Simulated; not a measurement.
# Na3Ga (Fm-3m): scan of the energy under strain

A script is to give a scan of the energy under strain; the system is Na3Ga (Fm-3m).

Computed with an electronic-structure code through its Python package. Level of theory: DFT PBEsol, plane waves, PAW.

## (1) The system

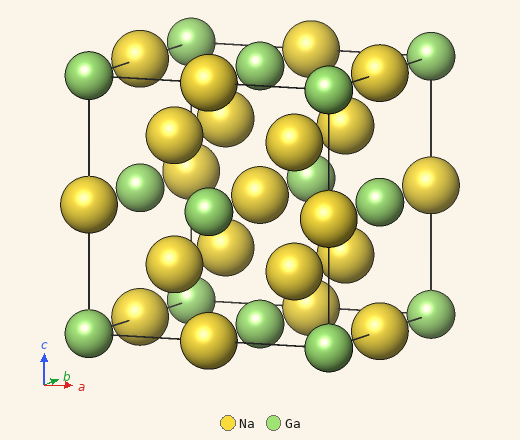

The starting structure, viewed slightly off an axis; sodium yellow, gallium green. The cell is the conventional one. Atoms on cell faces are repeated.

The script holds or builds the structure itself.

## (2) The script

The input, na3ga_strain.py:

```python
"""Energy of Na3Ga under rhombohedral strain, ions carried with the cell."""

import logging
import sys
import warnings

import dft as az
import numpy as np

logging.basicConfig(stream=sys.stdout, format="%(levelname)s:%(name)s:%(message)s")
logger = logging.getLogger("dft_job")
logger.setLevel(logging.INFO)

FILLING = "Fermi-Dirac"
WIDTH_EV = 0.15
CUTOFF_EV = 520
KMESH = (8, 8, 8)

vectors0 = np.array([
    [0.0, 3.825621, 3.825621],
    [3.825621, 0.0, 3.825621],
    [3.825621, 3.825621, 0.0],
])
sites = [
    ("Na", (0.25, 0.25, 0.25)),
    ("Na", (0.75, 0.75, 0.75)),
    ("Na", (0.5, 0.5, 0.5)),
    ("Ga", (0.0, 0.0, 0.0)),
]


def on_lattice(cell):
    crystal = az.Crystal(lattice=az.Lattice.of(cell))
    for symbol, position in sites:
        crystal = crystal.atom(symbol, position)
    return crystal

warnings.simplefilter("ignore", az.DeckWarning)

# clamped ions: the fractional positions stay as typed
values = np.linspace(-0.03, 0.03, 7)
energies = []
for d in values:
    strain = d / 2 * (np.ones((3, 3)) - np.eye(3))
    cell = vectors0 @ (np.eye(3) + strain)
    calc = (
        on_lattice(cell).calculation()
        .functional(az.Functional.PBESOL)
        .occupations(FILLING, width=WIDTH_EV)  # fractional filling near the Fermi level
        .basis(CUTOFF_EV)  # a bare number is in eV
        .kpoints(*KMESH)  # the mesh must be finer for metals
        .stress()  # GPa
    )
    r = calc.run(threads=1, pin="off").report
    energies.append(r["free_energy_ev"] / len(sites))
    s = r["stress_gpa"]
    logger.info(f"d = {d:+.4f}  stress xx yy zz xy (GPa, compression positive): {s[0][0]:8.3f} {s[1][1]:8.3f} {s[2][2]:8.3f} {s[0][1]:8.3f}")
energies = np.array(energies)

for value, e in zip(values, energies):
    logger.info(f"strain {value:7.3f}   E - Emin = {1000 * (e - energies.min()):9.3f} meV/atom")
curvature = 2 * np.polyfit(values, energies, 3)[1]
volume = abs(np.linalg.det(vectors0)) / len(sites)
logger.info(f"d2E/dd2 over the volume: {curvature / volume * 160.21766:.1f} GPa")
```

## (3) The calls as engine input

The package turns the script's settings into the engine's input (first run):

```yaml
crystal:
  lattice:
    - [-0.11476863, 3.7682366849999998, 3.7682366849999998]
    - [3.7682366849999998, -0.11476863, 3.7682366849999998]
    - [3.7682366849999998, 3.7682366849999998, -0.11476863]
  atoms:
    - { symbol: Na, position: [0.25, 0.25, 0.25] }
    - { symbol: Na, position: [0.75, 0.75, 0.75] }
    - { symbol: Na, position: [0.5, 0.5, 0.5] }
    - { symbol: Ga, position: [0.0, 0.0, 0.0] }
basis:
  ecutwfc: 520.0
kpoints:
  mp_grid:
    grid: [8, 8, 8]
hamiltonian:
  xc: pbesol
scf:
  occupations:
    method: fermi_dirac
    width: 0.15
output:
  stress: true
```

## (4) Running it

The run is started by

```sh
$ python na3ga_strain.py
```

Output:

```text
INFO:dft_job:d = -0.0300  stress xx yy zz xy (GPa, compression positive):   -0.555   -0.555   -0.555    0.367
INFO:dft_job:d = -0.0200  stress xx yy zz xy (GPa, compression positive):   -0.571   -0.571   -0.571    0.237
INFO:dft_job:d = -0.0100  stress xx yy zz xy (GPa, compression positive):   -0.581   -0.581   -0.581    0.115
INFO:dft_job:d = +0.0000  stress xx yy zz xy (GPa, compression positive):   -0.584   -0.584   -0.584    0.000
INFO:dft_job:d = +0.0100  stress xx yy zz xy (GPa, compression positive):   -0.581   -0.581   -0.581   -0.109
INFO:dft_job:d = +0.0200  stress xx yy zz xy (GPa, compression positive):   -0.572   -0.572   -0.572   -0.211
INFO:dft_job:d = +0.0300  stress xx yy zz xy (GPa, compression positive):   -0.558   -0.558   -0.558   -0.308
INFO:dft_job:strain  -0.030   E - Emin =     2.761 meV/atom
INFO:dft_job:strain  -0.020   E - Emin =     1.197 meV/atom
INFO:dft_job:strain  -0.010   E - Emin =     0.292 meV/atom
INFO:dft_job:strain   0.000   E - Emin =     0.000 meV/atom
INFO:dft_job:strain   0.010   E - Emin =     0.279 meV/atom
INFO:dft_job:strain   0.020   E - Emin =     1.090 meV/atom
INFO:dft_job:strain   0.030   E - Emin =     2.397 meV/atom
INFO:dft_job:d2E/dd2 over the volume: 32.8 GPa
```

Wall time 68 s (1 thread of Intel Xeon Platinum 8259CL at 2.50GHz (Skylake/Cascade Lake), shared host); peak memory 0.59 GiB.

## (5) Inputs of later runs

The engine's inputs for some of the other runs:

Run 3, against run 1:

```diff
@@ -3,3 +3,3 @@
-    - [-0.11476863, 3.7682366849999998, 3.7682366849999998]
-    - [3.7682366849999998, -0.11476863, 3.7682366849999998]
-    - [3.7682366849999998, 3.7682366849999998, -0.11476863]
+    - [-0.03825620999999999, 3.806492895, 3.806492895]
+    - [3.806492895, -0.03825620999999999, 3.806492895]
+    - [3.806492895, 3.806492895, -0.03825620999999999]
```

Run 5, against run 1:

```diff
@@ -3,3 +3,3 @@
-    - [-0.11476863, 3.7682366849999998, 3.7682366849999998]
-    - [3.7682366849999998, -0.11476863, 3.7682366849999998]
-    - [3.7682366849999998, 3.7682366849999998, -0.11476863]
+    - [0.038256210000000006, 3.844749105, 3.844749105]
+    - [3.844749105, 0.038256210000000006, 3.844749105]
+    - [3.844749105, 3.844749105, 0.038256210000000006]
```

Run 6, against run 1:

```diff
@@ -3,3 +3,3 @@
-    - [-0.11476863, 3.7682366849999998, 3.7682366849999998]
-    - [3.7682366849999998, -0.11476863, 3.7682366849999998]
-    - [3.7682366849999998, 3.7682366849999998, -0.11476863]
+    - [0.07651242000000001, 3.86387721, 3.86387721]
+    - [3.86387721, 0.07651242000000001, 3.86387721]
+    - [3.86387721, 3.86387721, 0.07651242000000001]
```

## (6) What each run gave

One row for each of the 7 runs:

```csv
run,strain,energy from run 4 (meV/atom),pressure (GPa),SCF cycles,CPU time (s)
1,-0.030,2.76,-0.56,7,10
2,-0.020,1.20,-0.57,7,9.9
3,-0.010,0.29,-0.58,7,10
4,0.000,0.00,-0.58,7,4.5
5,0.010,0.28,-0.58,7,10
6,0.020,1.09,-0.57,7,10
7,0.030,2.40,-0.56,7,10
```

Energies are free energies F = E - TS of the smeared occupations. 

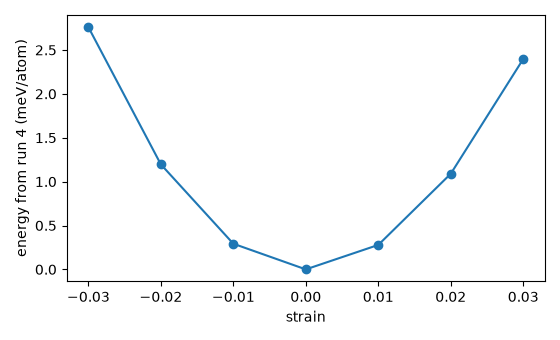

Energy against strain; lines join the points.

## (7) Summary of results

| quantity | value |
| --- | --- |
| curvature under the strain | 32.8 GPa |
| runs compared | 7 |
| range of energy | 2.76 meV/atom |
| lowest point, strain | 0.000 |

What this shows: Against the unstrained cell the energy per atom changes by +2.76 meV at one end of the scan and +2.40 meV at the other, and its second derivative over the volume is 32.8 GPa. Caveats:
- A Fermi-Dirac width this large means warm electrons, whose thermal share enters the free energy.
- The curvature belongs to this strain pattern and to the cell's stress; it equals a single elastic constant only for simple patterns.
- In a metal a curvature from energy changes of a few meV or less hangs on mesh and smearing, in size and even in sign.
- This cell is a computed structure, which may not be the phase found in nature.
- The ions keep their fractional positions (clamped ions).
